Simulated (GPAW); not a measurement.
# TiNCl: electron bands

TiNCl in the orthorhombic space group Pmmn, a = 3.258 Å, b = 3.937 Å and c = 7.803 Å. The bands below were computed with LDA in GPAW (a plane-wave cutoff of 600 eV). Dots are the computed points. Zero is the top of the valence band.

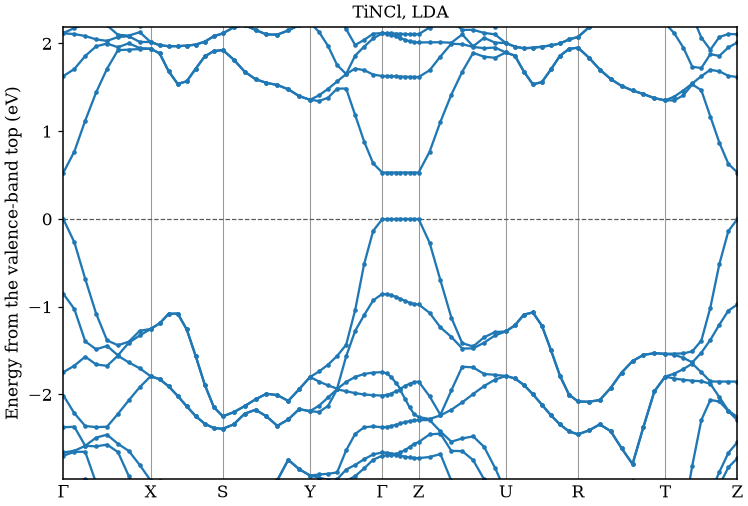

## Exercises

1. Where on the path does the valence band peak?
2. Where does the lowest empty state lie?
3. Is the gap on this path direct, and how large is it?

## Answers

1. Between Z and Γ (about 37 % of the way from Z).
2. At Γ and Z.
3. It is indirect, but only by 1 meV: 0.53 eV.

Gaps from LDA tend to fall short of measured ones, often by a third or more.

Measured cost of this study's runs, whether or not they are used above (GPAW, LDA, TiNCl, 6 atoms, cutoff 600 eV), all on 4 MPI ranks of Arm Neoverse V1, shared host:

| run | k-mesh | wall time |
| --- | --- | --- |
| SCF | 8×6×4 | 44 s |
| bands | – | 46 s |

Each time is that of one step. Some steps read the files of earlier runs, which need not all be listed here.
